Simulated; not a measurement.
# Phonon branches of Rb

Rb (space group Im3̄m, No. 229); a = 5.667 Å. The plot shows phonons computed with PBE by density-functional perturbation theory on 4 × 4 × 4 wavevectors (a plane-wave cutoff of 420 eV and 16 × 16 × 16 k-points), at the computed lattice constants. The density of states beside it is slightly smoothed.

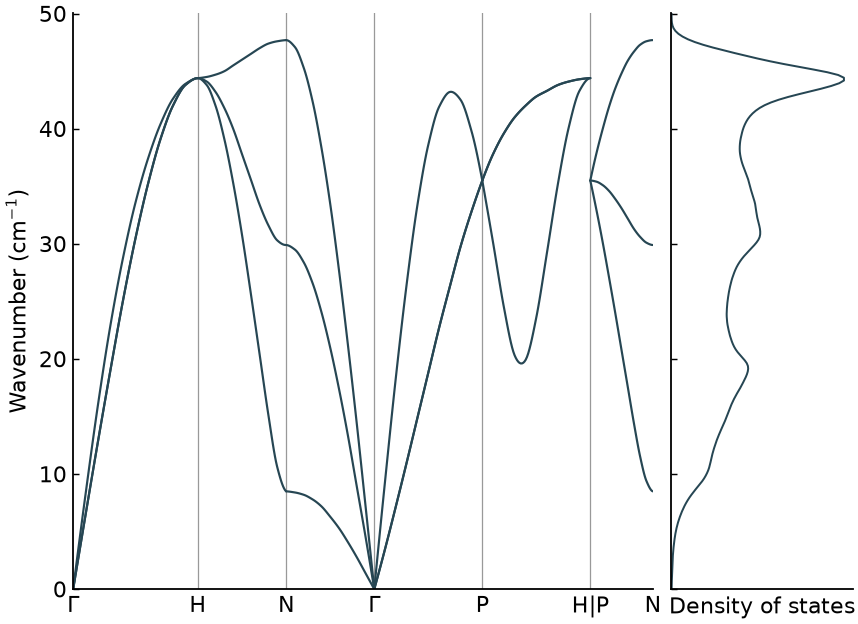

The highest frequency on these lines is 47.7 cm⁻¹, at N. The slopes of the acoustic branches next to Γ give speeds of sound towards H of 1.1 km/s for the two transverse waves and 1.4 km/s for the longitudinal one. Along Γ–P, for example, the two lowest branches coincide: they are the transverse acoustic pair, which reaches 35.5 cm⁻¹ at P. With these modes the heat capacity at 300 K is 100 % of the Dulong–Petit value. The zero-point energy comes to 5.7 meV per atom.

| point | frequencies (cm⁻¹) |
| --- | --- |
| Γ | 0.0 (3×) |
| H | 44.4 (3×) |
| N | 8.5, 29.9, 47.7 |
| P | 35.5 (3×) |

Run time: 13 min on 4 threads of Arm Neoverse N1, shared host (DFPT phonons, PBE, Rb, 1 atom, k-mesh 16×16×16, cutoff 420 eV, q-mesh 4×4×4).
